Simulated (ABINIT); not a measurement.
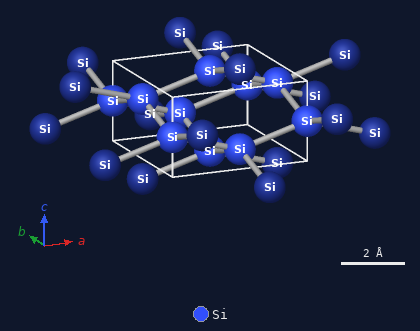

*The structure (ball-and-stick view of the cell 2 times as large as that of the calculation, set on its symmetry axes, seen slightly off an axis; neighbours outside the cell are drawn fainter).*

Si: phonon calculation

System: Si (2 atoms in the cell).
Method: Kohn-Sham DFT of a periodic cell, LDA, PseudoDojo NC SR LDA v0.4.1 standard, no spin polarisation (ABINIT 10.8.3).

The structure derives from a Materials Project entry.

**The input**
```
# Datasets
ndtset 2

# Pseudopotentials
pp_dirpath "./"
pseudos "Si.upf"

# Structure
acell 6.7941102587 6.7941102587 6.7941102587
rprim
    -0.6568847590     0.6568847590     0.3701416305
     0.6568847590    -0.6568847590     0.3701416305
     0.6568847590     0.6568847590    -0.3701416305
ntypat 1
znucl 14
natom 2
typat 1 1
chkprim 0
chksymtnons 0
tolsym 1.0e-6
xred
            1/2            1/2            0.0
            1/4            3/4            1/2

# Plane-wave basis
ecut 435.382180 eV
ecutsm 0.5

# k points
ngkpt 8 8 8
nshiftk 1
shiftk 0.0 0.0 0.0

# Exchange and correlation
ixc 7

# Bands and occupations
nband 12
occopt 3
tsmear 0.05 eV

# SCF cycle
nstep 80

# Output
prteig 0
prtebands 0
prtwf 0
prtden 0
prtpot 0

# Dataset 1: ground state
kptopt1 1
tolvrs1 1.0e-15
prtwf1 1
tolwfr1 1.0e-14
nbdbuf1 4
nline1 6

# Dataset 2: response at q = 0 to atomic displacements
rfphon2 1
rfatpol2 1 2
rfdir2 1 1 1
getwfk2 1
kptopt2 2
nqpt2 1
qpt2 0.0 0.0 0.0
tolvrs2 1.0e-8
```

**File mrgddb.in**
```
merged_DDB
Si
2
runo_DS1_DDB
runo_DS2_DDB
```

**File anaddb.abi**
```
ddb_filepath "merged_DDB"
output_file "anaddb.abo"
outdata_prefix "ana"
asr 1
chneut 0
dipdip 0
dieflag 0
enunit 0
eivec 1
nph1l 1
qph1l 0.0 0.0 0.0 1.0
```

Hardware: 1 thread of Intel Xeon (Granite Rapids), 32 GiB of memory available, shared host.

Launched with:
```bash
abinit run.abi > log 2>&1
mrgddb < mrgddb.in > mrgddb.log 2>&1
anaddb anaddb.abi > anaddb.log 2>&1
```

**What the program printed**
```
.Version 10.8.3 of ABINIT
 DATASET    1 : space group I4_1/a m d (#141); Bravais tI (body-center tetrag.)
================================================================================
 Values of the parameters that define the memory need for DATASET  1.
     intxc =       0    ionmov =       0      iscf =       7    lmnmax =       6
     lnmax =       6     mgfft =      27  mpssoang =       3    mqgrid =    3001
     natom =       2  nloc_mem =       1    nspden =       1   nspinor =       1
    nsppol =       1      nsym =      16    n1xccc =    2501    ntypat =       1
    occopt =       3   xclevel =       1
       mpw =         628          nfft =       19683          nkpt =          59
================================================================================
================================================================================

 DATASET    2 : space group I4_1/a m d (#141); Bravais tI (body-center tetrag.)
================================================================================
 Values of the parameters that define the memory need for DATASET  2 (RF).
     intxc =       0      iscf =       7    lmnmax =       6     lnmax =       6
     mgfft =      27  mpssoang =       3    mqgrid =    3001     natom =       2
  nloc_mem =       1    nspden =       1   nspinor =       1    nsppol =       1
      nsym =      16    n1xccc =    2501    ntypat =       1    occopt =       3
   xclevel =       1
      nfft =       19683          nkpt =         260
================================================================================
================================================================================

--------------------------------------------------------------------------------
------------- Echo of variables that govern the present computation ------------
--------------------------------------------------------------------------------
 -outvars: echo values of preprocessed input variables --------
            acell      6.7941102587E+00  6.7941102587E+00  6.7941102587E+00 Bohr
              amu      2.80855000E+01
          chkprim           0
      chksymtnons           0
             ecut      1.60000000E+01 Hartree
           ecutsm      5.00000000E-01 Hartree
           getwfk1          0
           getwfk2          1
                       outvar_i_n : Printing only first  50 k-points.
              ixc           7
           jdtset        1    2
                       outvar_i_n : Printing only first  50 k-points.
           kptopt1          1
           kptopt2          2
         kptrlatt        8    0    0      0    8    0      0    0    8
          kptrlen      4.02365288E+01
            natom           2
            nband1         12
            nband2         12
           nbdbuf1          4
           nbdbuf2          2
           ndtset           2
            ngfft          27      27      27
             nkpt1         59
             nkpt2        260
            nline1          6
            nline2          4
             nqpt1          0
             nqpt2          1
            nstep          80
             nsym          16
           ntypat           1
                       prtocc : prtvol=0, do not print more k-points.
                       prtocc : prtvol=0, do not print more k-points.
           occopt           3
        optdriver1          0
        optdriver2          1
           prtden           0
        prtebands           0
           prteig           0
            prtwf1          1
            prtwf2          0
           rfphon1          0
           rfphon2          1
            rprim     -6.5688475900E-01  6.5688475900E-01  3.7014163050E-01
                       6.5688475900E-01 -6.5688475900E-01  3.7014163050E-01
                       6.5688475900E-01  6.5688475900E-01 -3.7014163050E-01
          spgroup         141
           tolsym      1.00000000E-06
           tolvrs1     1.00000000E-15
           tolvrs2     1.00000000E-08
           tolwfr1     1.00000000E-14
           tolwfr2     0.00000000E+00
           tsmear      1.83746611E-03 Hartree
            typat      1  1
                       outvars : Printing only first  50 k-points.
           xangst     -2.3615987936E-17 -2.3615987936E-17  1.3307658790E+00
                       2.3616900982E+00 -2.0780350619E-16  6.6538293948E-01
            xcart     -4.4627749392E-17 -4.4627749392E-17  2.5147830490E+00
                       4.4629474799E+00 -3.9269171471E-16  1.2573915245E+00
             xred      5.0000000000E-01  5.0000000000E-01 -9.9996133929E-18
                       2.5000000000E-01  7.5000000000E-01  5.0000000000E-01
            znucl       14.00000

================================================================================

 chkinp: Checking input parameters for consistency, jdtset=   1.

 chkinp: Checking input parameters for consistency, jdtset=   2.

================================================================================
== DATASET  1 ==================================================================

--- !DatasetInfo
iteration_state: {dtset: 1, }
dimensions: {natom: 2, nkpt: 59, mband: 12, nsppol: 1, nspinor: 1, nspden: 1, mpw: 628, }
cutoff_energies: {ecut:  16.0, pawecutdg:  -1.0, }
electrons: {nelect:   8.00000000E+00, charge:   0.00000000E+00, occopt:   3.00000000E+00, tsmear:   1.83746611E-03, }
meta: {optdriver: 0, ionmov: 0, optcell: 0, iscf: 7, paral_kgb: 0, }
...

 Exchange-correlation functional for the present dataset will be:
  LDA: Perdew-Wang 92 LSD fit to Ceperley-Alder data - ixc=7
  J.P.Perdew and Y.Wang, PRB 45, 13244 (1992)

 Real(R)+Recip(G) space primitive vectors, cartesian coordinates (Bohr,Bohr^-1):
 R(1)= -4.4629475  4.4629475  2.5147830  G(1)=  0.0000000  0.1120336  0.1988243
 R(2)=  4.4629475 -4.4629475  2.5147830  G(2)=  0.1120336  0.0000000  0.1988243
 R(3)=  4.4629475  4.4629475 -2.5147830  G(3)=  0.1120336  0.1120336  0.0000000
 Unit cell volume ucvol=  2.0035679E+02 bohr^3
 Angles (23,13,12)=  9.78745653E+01  9.78745653E+01  1.36551295E+02 degrees

 getcut: wavevector=  0.0000  0.0000  0.0000  ngfft=  27  27  27
         ecut(hartree)=     16.000   => boxcut(ratio)=   2.12783

--- Pseudopotential description ------------------------------------------------
- pspini: atom type   1  psp file is ./Si.upf
  14.00000   4.00000  180309                  znucl, zion, pspdat
12 -1012 2 -1 1510                            pspcod,pspxc,lmax,lloc,mmax
     nproj     2     2     2

   1.06720633E+02                                ecore*ucvol(ha*bohr**3)
--------------------------------------------------------------------------------

================================================================================

--- !BeginCycle
iteration_state: {dtset: 1, }
solver: {iscf: 7, nstep: 80, nline: 6, wfoptalg: 0, }
tolerances: {tolwfr: 1.00E-14, tolvrs: 1.00E-15, }
...

     iter   Etot(hartree)      deltaE(h)  residm     vres2
 ETOT  1  -8.5058290642464    -8.506E+00 5.276E-03 5.599E-01
 ETOT  2  -8.5095494681952    -3.720E-03 4.893E-08 1.392E-02
 ETOT  3  -8.5095519656530    -2.497E-06 9.371E-08 1.045E-04
 ETOT  4  -8.5095519920296    -2.638E-08 1.485E-09 6.094E-07
 ETOT  5  -8.5095519921472    -1.176E-10 7.595E-12 2.016E-09
 ETOT  6  -8.5095519921476    -4.050E-13 1.903E-14 3.803E-12
 ETOT  7  -8.5095519921475     2.309E-14 9.699E-15 2.501E-14
 ETOT  8  -8.5095519921476    -3.908E-14 9.659E-15 1.868E-16

 At SCF step    8  max residual=  9.66E-15 < tolwfr=  1.00E-14 AND vres2   =  1.87E-16 < tolvrs=  1.00E-15 =>converged.

 Cartesian components of stress tensor (hartree/bohr^3)
  sigma(1 1)= -6.39416012E-08  sigma(3 2)=  0.00000000E+00
  sigma(2 2)= -6.39416012E-08  sigma(3 1)=  0.00000000E+00
  sigma(3 3)= -1.22038869E-07  sigma(2 1)=  0.00000000E+00

--- !ResultsGS
iteration_state: {dtset: 1, }
comment   : Summary of ground state results
lattice_vectors:
- [ -4.4629475,   4.4629475,   2.5147830, ]
- [  4.4629475,  -4.4629475,   2.5147830, ]
- [  4.4629475,   4.4629475,  -2.5147830, ]
lattice_lengths: [   6.79411,    6.79411,    6.79411, ]
lattice_angles: [ 97.875,  97.875, 136.551, ] # degrees, (23, 13, 12)
lattice_volume:   2.0035679E+02
convergence: {deltae: -3.908E-14, res2:  1.868E-16, residm:  9.659E-15, diffor: null, }
etotal    :  -8.50955199E+00
entropy   :   0.00000000E+00
fermie    :   2.95760609E-01
cartesian_stress_tensor: # hartree/bohr^3
- [ -6.39416012E-08,   0.00000000E+00,   0.00000000E+00, ]
- [  0.00000000E+00,  -6.39416012E-08,   0.00000000E+00, ]
- [  0.00000000E+00,   0.00000000E+00,  -1.22038869E-07, ]
pressure_GPa:   2.4510E-03
xred      :
- [  5.0000E-01,   5.0000E-01,  -9.9996E-18, Si]
- [  2.5000E-01,   7.5000E-01,   5.0000E-01, Si]
cartesian_forces: # hartree/bohr
- [ -0.00000000E+00,  -0.00000000E+00,  -0.00000000E+00, ]
- [ -0.00000000E+00,  -0.00000000E+00,  -0.00000000E+00, ]
force_length_stats: {min:   0.00000000E+00, max:   0.00000000E+00, mean:   0.00000000E+00, }
...

 Integrated electronic density in atomic spheres:
 ------------------------------------------------
 Atom  Sphere_radius  Integrated_density
    1        2.00000          1.75563946
    2        2.00000          1.73983117
================================================================================

 ----iterations are completed or convergence reached----

 Mean square residual over all n,k,spin=   23.480E-16; max=  96.594E-16
 reduced coordinates (array xred) for    2 atoms
       0.500000000000      0.500000000000     -0.000000000000
       0.250000000000      0.750000000000      0.500000000000
 rms dE/dt=  0.0000E+00; max dE/dt=  0.0000E+00; dE/dt below (all hartree)
    1       0.000000000000      0.000000000000      0.000000000000
    2       0.000000000000      0.000000000000      0.000000000000

 cartesian coordinates (angstrom) at end:
    1     -0.00000000000000    -0.00000000000000     1.33076587896775
    2      2.36169009822081    -0.00000000000000     0.66538293948388

 cartesian forces (hartree/bohr) at end:
    1     -0.00000000000000    -0.00000000000000    -0.00000000000000
    2     -0.00000000000000    -0.00000000000000    -0.00000000000000
 frms,max,avg= 0.0000000E+00 0.0000000E+00   0.000E+00  0.000E+00  0.000E+00 h/b

 cartesian forces (eV/Angstrom) at end:
    1     -0.00000000000000    -0.00000000000000    -0.00000000000000
    2     -0.00000000000000    -0.00000000000000    -0.00000000000000
 frms,max,avg= 0.0000000E+00 0.0000000E+00   0.000E+00  0.000E+00  0.000E+00 e/A
 length scales=  6.794110258700  6.794110258700  6.794110258700 bohr
              =  3.595288314827  3.595288314827  3.595288314827 angstroms
 Fermi (or HOMO) energy (hartree) =   0.29576   Average Vxc (hartree)=  -0.40000
 Eigenvalues (hartree) for nkpt=  59  k points:
 kpt#   1, nband= 12, wtk=  0.00195, kpt=  0.0000  0.0000  0.0000 (reduced coord)
  -0.21742    0.20569    0.20569    0.23211    0.35302    0.56959    0.62306    0.62926
   0.62926    0.67329    0.68633    0.77336
      occupation numbers for kpt#   1
   2.00000    2.00000    2.00000    2.00000    0.00000    0.00000    0.00000    0.00000
   0.00000    0.00000    0.00000    0.00000
 prteigrs : prtvol=0 or 1, do not print more k-points.

--- !EnergyTerms
iteration_state     : {dtset: 1, }
comment             : Components of total free energy in Hartree
kinetic             :  3.17026484439204E+00
hartree             :  8.81703098356485E-02
xc                  : -3.15656607827251E+00
Ewald energy        : -9.84458607640103E+00
psp_core            :  5.32652936788571E-01
local_psp           : -5.94167406765479E-01
non_local_psp       :  1.29502966015335E+00
internal            : -8.50920181026940E+00
'-kT*entropy'       : -3.50181878181658E-04
total_energy        : -8.50955199214758E+00
total_energy_eV     : -2.31556706038585E+02
band_energy         :  7.34591870935623E-01
...

 Cartesian components of stress tensor (hartree/bohr^3)
  sigma(1 1)= -6.39416012E-08  sigma(3 2)=  0.00000000E+00
  sigma(2 2)= -6.39416012E-08  sigma(3 1)=  0.00000000E+00
  sigma(3 3)= -1.22038869E-07  sigma(2 1)=  0.00000000E+00

-Cartesian components of stress tensor (GPa)         [Pressure=  2.4510E-03 GPa]
- sigma(1 1)= -1.88122686E-03  sigma(3 2)=  0.00000000E+00
- sigma(2 2)= -1.88122686E-03  sigma(3 1)=  0.00000000E+00
- sigma(3 3)= -3.59050750E-03  sigma(2 1)=  0.00000000E+00

================================================================================
== DATASET  2 ==================================================================

--- !DatasetInfo
iteration_state: {dtset: 2, }
dimensions: {natom: 2, nkpt: 260, mband: 12, nsppol: 1, nspinor: 1, nspden: 1, mpw: 628, }
cutoff_energies: {ecut:  16.0, pawecutdg:  -1.0, }
electrons: {nelect:   8.00000000E+00, charge:   0.00000000E+00, occopt:   3.00000000E+00, tsmear:   1.83746611E-03, }
meta: {optdriver: 1, rfphon: 1, }
...

 mkfilename : getwfk/=0, take file _WFK from output of DATASET   1.

 Exchange-correlation functional for the present dataset will be:
  LDA: Perdew-Wang 92 LSD fit to Ceperley-Alder data - ixc=7
  J.P.Perdew and Y.Wang, PRB 45, 13244 (1992)

 Real(R)+Recip(G) space primitive vectors, cartesian coordinates (Bohr,Bohr^-1):
 R(1)= -4.4629475  4.4629475  2.5147830  G(1)=  0.0000000  0.1120336  0.1988243
 R(2)=  4.4629475 -4.4629475  2.5147830  G(2)=  0.1120336  0.0000000  0.1988243
 R(3)=  4.4629475  4.4629475 -2.5147830  G(3)=  0.1120336  0.1120336  0.0000000
 Unit cell volume ucvol=  2.0035679E+02 bohr^3
 Angles (23,13,12)=  9.78745653E+01  9.78745653E+01  1.36551295E+02 degrees
 setup1 : take into account q-point for computing boxcut.

 getcut: wavevector=  0.0000  0.0000  0.0000  ngfft=  27  27  27
         ecut(hartree)=     16.000   => boxcut(ratio)=   2.12783
--------------------------------------------------------------------------------

 ==>  initialize data related to q vector <==

 The list of irreducible perturbations for this q vector is:
    1)    idir= 1    ipert=   1

================================================================================

 The perturbation idir=   2  ipert=   1 is
 symmetric of a previously calculated perturbation.
 So, its SCF calculation is not needed.

 The perturbation idir=   3  ipert=   1 is
 symmetric of a previously calculated perturbation.
 So, its SCF calculation is not needed.

 The perturbation idir=   1  ipert=   2 is
 symmetric of a previously calculated perturbation.
 So, its SCF calculation is not needed.

 The perturbation idir=   2  ipert=   2 is
 symmetric of a previously calculated perturbation.
 So, its SCF calculation is not needed.

 The perturbation idir=   3  ipert=   2 is
 symmetric of a previously calculated perturbation.
 So, its SCF calculation is not needed.

--------------------------------------------------------------------------------
 Perturbation wavevector (in red.coord.)   0.000000  0.000000  0.000000
 Perturbation : displacement of atom   1   along direction   1
 The set of symmetries contains only one element for this perturbation.
 symkpt : not enough symmetry to change the number of k points.

--------------------------------------------------------------------------------

--------------------------------------------------------------------------------

 dfpt_looppert : total number of electrons, from k and k+q
  fully or partially occupied states are    8.000000E+00 and    8.000000E+00.
 Initialisation of the first-order wave-functions :
  ireadwf=   0

--- !BeginCycle
iteration_state: {dtset: 2, }
solver: {iscf: 7, nstep: 80, nline: 4, wfoptalg: 0, }
tolerances: {tolvrs: 1.00E-08, }
...

     iter   2DEtotal(Ha)        deltaE(Ha) residm    vres2
-ETOT  1   2.6253614234637     -7.217E+01 1.422E+00 1.557E+03
 ETOT  2   1.7445238882742     -8.808E-01 3.675E-02 5.346E+01
 ETOT  3   1.7116208078807     -3.290E-02 1.980E-03 9.819E-02
 ETOT  4   1.7115738262199     -4.698E-05 1.126E-04 2.819E-04
 ETOT  5   1.7115737086758     -1.175E-07 8.803E-06 2.096E-06
 ETOT  6   1.7115737078485     -8.273E-10 5.742E-07 2.346E-09

 At SCF step    6       vres2   =  2.35E-09 < tolvrs=  1.00E-08 =>converged.
================================================================================

 ----iterations are completed or convergence reached----

 Mean square residual over all n,k,spin=   10.230E-10; max=  57.422E-08

 2DEtotal=    0.1711573708E+01 Ha. Also 2DEtotal=    0.465742932527E+02 eV
    (2DErelax=   -7.3086627937E+01 Ha. 2DEnonrelax=    7.4798201645E+01 Ha)
    (  non-var. 2DEtotal :    1.7115748818E+00 Ha)

================================================================================

 ---- first-order wavefunction calculations are completed ----

 ==> Compute Derivative Database <==

  Dynamical matrix, in cartesian coordinates,
   if specified in the inputs, asr has been imposed
     j1       j2             matrix element
  dir pert dir pert     real part    imaginary part

   1    1   1    1         0.0424328420         0.0000000000
   1    1   1    2        -0.0424328420        -0.0000000000

   2    1   2    1         0.0424328420         0.0000000000
   2    1   2    2        -0.0424328420        -0.0000000000

   3    1   3    1         0.0033529382        -0.0000000000
   3    1   3    2        -0.0033529382         0.0000000000

   1    2   1    1        -0.0424328420         0.0000000000
   1    2   1    2         0.0424328420        -0.0000000000

   2    2   2    1        -0.0424328420         0.0000000000
   2    2   2    2         0.0424328420        -0.0000000000

   3    2   3    1        -0.0033529382        -0.0000000000
   3    2   3    2         0.0033529382         0.0000000000

  Phonon wavevector (reduced coordinates) :  0.00000  0.00000  0.00000
 Phonon energies in Hartree :
   0.000000E+00  0.000000E+00  0.000000E+00  3.619150E-04  1.287493E-03
   1.287493E-03
 Phonon frequencies in cm-1    :
   0.000000E+00  0.000000E+00  0.000000E+00  7.943117E+01  2.825721E+02
   2.825721E+02

== END DATASET(S) ==============================================================
================================================================================

 -outvars: echo values of variables after computation  --------
            acell      6.7941102587E+00  6.7941102587E+00  6.7941102587E+00 Bohr
           etotal1    -8.5095519921E+00
           etotal2     1.7115737078E+00
            fcart1    -0.0000000000E+00 -0.0000000000E+00 -0.0000000000E+00
                      -0.0000000000E+00 -0.0000000000E+00 -0.0000000000E+00
            fcart2     0.0000000000E+00  0.0000000000E+00  0.0000000000E+00
                       0.0000000000E+00  0.0000000000E+00  0.0000000000E+00
            rprim     -6.5688475900E-01  6.5688475900E-01  3.7014163050E-01
                       6.5688475900E-01 -6.5688475900E-01  3.7014163050E-01
                       6.5688475900E-01  6.5688475900E-01 -3.7014163050E-01
           strten1    -6.3941601238E-08 -6.3941601237E-08 -1.2203886934E-07
                       0.0000000000E+00  0.0000000000E+00  0.0000000000E+00
           strten2     0.0000000000E+00  0.0000000000E+00  0.0000000000E+00
                       0.0000000000E+00  0.0000000000E+00  0.0000000000E+00
           xangst     -2.3615987936E-17 -2.3615987936E-17  1.3307658790E+00
                       2.3616900982E+00 -2.0780350619E-16  6.6538293948E-01
             xred      5.0000000000E-01  5.0000000000E-01 -9.9996133929E-18
                       2.5000000000E-01  7.5000000000E-01  5.0000000000E-01
 Calculation completed.
```

**Key numbers**

| quantity | value |
| --- | --- |
| outcome | converged |
| space group (tolerance 0.01 Å) | I4₁/amd (141) |
| electrons treated | 8 |
| free energy | −231.5567 eV |
| Fermi energy of the self-consistent step | 8.048 eV |
| gap on the k-point mesh | none (metallic) |
| pressure | 0.00 GPa |
| largest force (length of the vector) | under 0.001 eV/Å |
| wall time | 31 s |
| peak memory | 0.15 GiB |

**Remarks**

Points of doubt noted for this run: k mesh coarse for metal response.
